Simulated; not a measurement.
**GaMe2(OH) (C2H7GaO): inputs that go wrong**

Aim: try 2 inputs for GaMe2(OH) (C2H7GaO) as typed, read how each ends, and find what has to change.

Method: the settings change from run to run; program: unnamed code, Gaussian basis.

**1. The geometry**

An earlier PBE0-D4/def2-SVP relaxation fixed the geometry.

11 atoms, charge 0, spin multiplicity 1.

Atoms are counted from 1 here; the program's logs count them from 0.

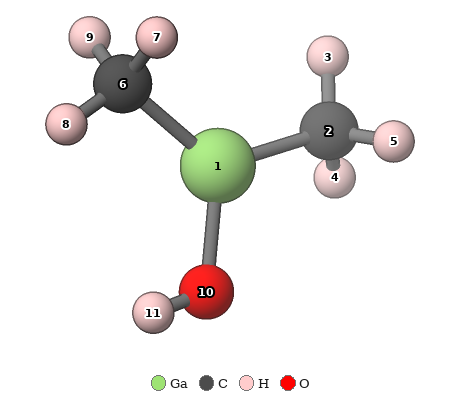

The structure; gallium green, carbon dark grey, hydrogen pink, oxygen red; atoms are numbered from 1 in the order of the file.

**2. Input 1**

in.yaml

```yaml
crystal:
  periodic: [false, false, false]
  atoms:
    - {symbol: Ga, position_ang: [-0.103922, -0.321286, 0.028882]}
    - {symbol: C, position_ang: [1.847609, -0.413653, -0.083721]}
    - {symbol: H, position_ang: [2.299412, 0.515032, -0.460860]}
    - {symbol: H, position_ang: [2.143110, -1.249365, -0.736044]}
    - {symbol: H, position_ang: [2.262089, -0.616783, 0.917040]}
    - {symbol: C, position_ang: [-1.282629, 1.251297, -0.043654]}
    - {symbol: H, position_ang: [-1.053385, 1.934841, 0.790050]}
    - {symbol: H, position_ang: [-2.348164, 0.983564, 0.012263]}
    - {symbol: H, position_ang: [-1.112433, 1.810370, -0.977871]}
    - {symbol: O, position_ang: [-0.846392, -1.944458, 0.238225]}
    - {symbol: H, position_ang: [-1.805276, -1.949549, 0.315689]}
basis:
  gaussian: {orbitals: aug-cc-pVDZ}
hamiltonian: {xc: {name: HF}}
correlation: {method: mp2, frozen_orbitals: {Ga: 9}}
scf: {omitted_lower_state_checks: [starts]}
output: {forces: true}
```

Command:

```sh
$ dft run in.yaml --threads 4 --pin off --events-out ev --progress --plain --max-ram 3916MiB
```

The log of the run:

```text
Functional definition: HF
  name "HF"
  cite "Fock, Z. Phys. 61, 126 (1930) doi:10.1007/BF01340294"
  parent pbe
  exchange = exact_x
  correlation = 0
these checks for a lower state are left out or cut short: starts
Error: "frozen_orbitals" has no count for C
```

Run time: 0.05 s. Hardware: 4 threads of Intel Xeon 6975P-C, shared host.

What is wrong: Refused before any calculation. Frozen orbitals are typed for one element alone, and the program wants a count for each. Cure: leave frozen_orbitals out, or give every element a count that its core really has.

**3. Input 2**

in.yaml

```yaml
crystal:
  periodic: [false, false, false]
  atoms:
    - {symbol: Ga, position_ang: [-0.103922, -0.321286, 0.028882]}
    - {symbol: C, position_ang: [1.847609, -0.413653, -0.083721]}
    - {symbol: H, position_ang: [2.299412, 0.515032, -0.460860]}
    - {symbol: H, position_ang: [2.143110, -1.249365, -0.736044]}
    - {symbol: H, position_ang: [2.262089, -0.616783, 0.917040]}
    - {symbol: C, position_ang: [-1.282629, 1.251297, -0.043654]}
    - {symbol: H, position_ang: [-1.053385, 1.934841, 0.790050]}
    - {symbol: H, position_ang: [-2.348164, 0.983564, 0.012263]}
    - {symbol: H, position_ang: [-1.112433, 1.810370, -0.977871]}
    - {symbol: O, position_ang: [-0.846392, -1.944458, 0.238225]}
    - {symbol: H, position_ang: [-1.805276, -1.949549, 0.315689]}
basis:
  gaussian: {orbitals: cc-pVTZ-PP}
magnetization: {spin_polarized: true, initial_magnetization: 0}
hamiltonian: {xc: {name: HF}}
correlation: {method: ccsd_t, electrons: all}
```

Launched as before.

The log of the run:

```text
Functional definition: HF
  name "HF"
  cite "Fock, Z. Phys. 61, 126 (1930) doi:10.1007/BF01340294"
  parent pbe
  exchange = exact_x
  correlation = 0
Error: <dir> the basis set cc-pVTZ-PP has no functions for C
```

Wall time 0.05 s (4 threads of Intel Xeon 6975P-C, shared host).

Diagnosis: The program refused the input. The basis set is misnamed or doesn't suit the job. Fix: name an orbital basis set that the library holds for every element here.

**4. How the tries ended**

```
input               level    ended                                                                                    cause    time
    1     MP2/aug-cc-pVDZ  refused  frozen orbitals are typed for one element alone, and the program wants a count for each  0.05 s
    2  CCSD(T)/cc-pVTZ-PP  refused                                        the basis set is misnamed or doesn't suit the job  0.05 s
```

2 refused. A refusal costs next to no computing time.
